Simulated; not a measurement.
KTaO3 (Pm-3m): refractive index against wavelength

The refractive index of KTaO3 (Pm-3m) below the direct gap (2.83 eV on the mesh) is read from one computed spectrum, n = √(Re ε).

Symmetry: Pm-3m, No. 221, cubic system. The conventional cell has a = 3.988 Å, b = 3.988 Å, c = 3.988 Å, α = 90.00°, β = 90.00°, γ = 90.00°. Ta on site a has 6 O at 1.99 Å as nearest neighbours. Around K on site b lie 12 O at 2.82 Å. O on site d is surrounded by 2 Ta at 1.99 Å.

Method: PBE, independent particles, k-mesh 6×6×6 with interpolation inside its cells, Gaussian parameter 0.1 eV.

Launch of the response step: `dft run input.yaml --threads 4 --pin off --max-ram 8192MiB --backend cpu --events-out ev --progress --plain --runs-dir out`. The run took 8 s, on 4 threads of Intel(R) Xeon(R) Platinum 8488C (Sapphire Rapids), with other jobs on the host.

| wavelength (nm) | photon energy E (eV) | n |
| --- | --- | --- |
| 2000 | 0.620 | 2.3487 |
| 1550 | 0.800 | 2.3569 |
| 1310 | 0.946 | 2.3654 |
| 1064 | 1.165 | 2.3813 |
| 850 | 1.459 | 2.4099 |
| 700 | 1.771 | ? |
| 633 | 1.959 | 2.4852 |

In the single-oscillator model n² − 1 = E₀E_d/(E₀² − E²), so 1/(n² − 1) = E₀/E_d − E²/(E₀E_d) is linear in E².

Working, on the rows shown:

| x = E² (eV²) | y = 1/(n² − 1) |
| --- | --- |
| 0.384302 | 0.221416 |
| 0.639837 | 0.21954 |
| 0.895757 | 0.217622 |
| 1.35784 | 0.214106 |
| 2.12762 | 0.208003 |
| 3.83641 | 0.193191 |

Means: x̄ = 1.5403, ȳ = 0.21231. Σ(x − x̄)(y − ȳ) = -0.06722, Σ(x − x̄)² = 8.213. Slope = -0.06722 / 8.213 = -0.008184; intercept = ȳ − slope · x̄ = 0.22492. Turned back into n, the line misses the rows shown by at most 0.0024.

Question: Fill in the last column of the withheld row.

Answer: At x = 3.1372 the line gives y = 0.19924, that is 2.4534. The run gave 2.4521, so the interpolation is off by 0.0013, 0.9 % of the range in the table.

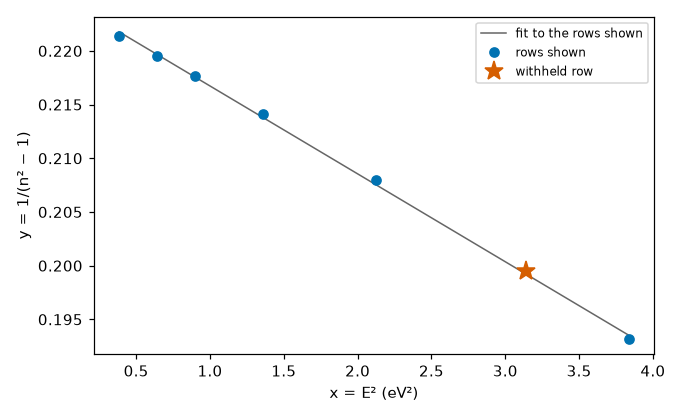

Refitted with all rows, the slope is -0.008152 and the intercept 0.2249. These give E₀ = √(intercept/−slope) = 5.25 eV and E_d = E₀/intercept = 23.4 eV; E₀ is 1.9 times the direct gap. The electronic limit at long wavelengths, without lattice vibrations, is n = √(1 + 1/intercept) = 2.334. Excitons are left out and so are local fields; PBE gaps are as a rule too small. Spin-orbit coupling is left out.
